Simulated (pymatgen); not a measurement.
# From the angles of a powder pattern to the lattice

The plot shows the powder lines of a cubic crystal, for neutrons of 1.594 Å. The first six lines stand at 2θ = 25.46°, 29.95°, 31.31°, 36.32°, 39.70° and 44.87°. What is the lattice, and how long is the edge of its cell?

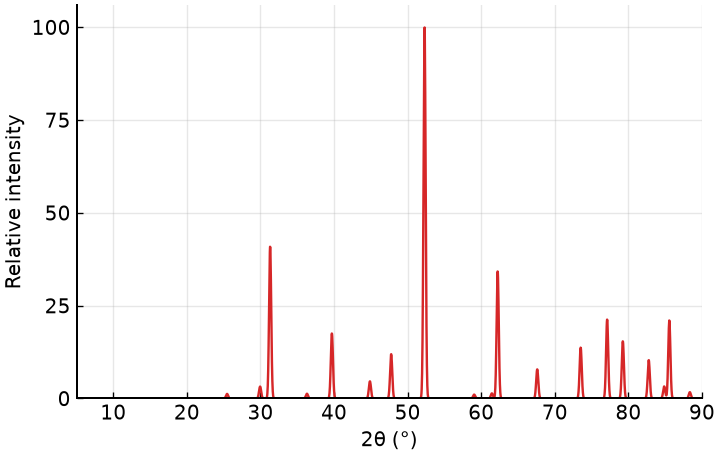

**Answer.**

For a cubic cell sin² θ = λ²(h² + k² + l²)/(4a²), so the values of sin² θ stand to each other as sums of three squares. Divided by the first they become whole only when multiplied by 8:

| 2θ (°) | sin² θ | ratio to the first | × 8 | hkl | a (Å) |
| --- | --- | --- | --- | --- | --- |
| 25.46 | 0.04856 | 1.000 | 8 | 220 | 10.230 |
| 29.95 | 0.06677 | 1.375 | 11 | 311 | 10.230 |
| 31.31 | 0.07282 | 1.500 | 12 | 222 | 10.231 |
| 36.32 | 0.09714 | 2.001 | 16 | 400 | 10.229 |
| 39.70 | 0.11530 | 2.375 | 19 | 331 | 10.231 |
| 44.87 | 0.14565 | 2.999 | 24 | 422 | 10.231 |

The sums 8, 11, 12, 16, 19, 24 belong to indices that are all even or all odd ((220), (311), (222), (400), (331), (422)), which marks a face-centred lattice. Each line then gives a = λ√(h² + k² + l²)/(2 sin θ); the mean is 10.230 Å. The lines were computed for Y₂Mo₂O₇ (space group Fd3̄m) with a = 10.230 Å. Lines under 0.5 % of the strongest are left out.

Run time: 2.8 s on 1 thread of Arm Neoverse N1, shared host (pymatgen, neutron powder pattern, Y2Mo2O7).
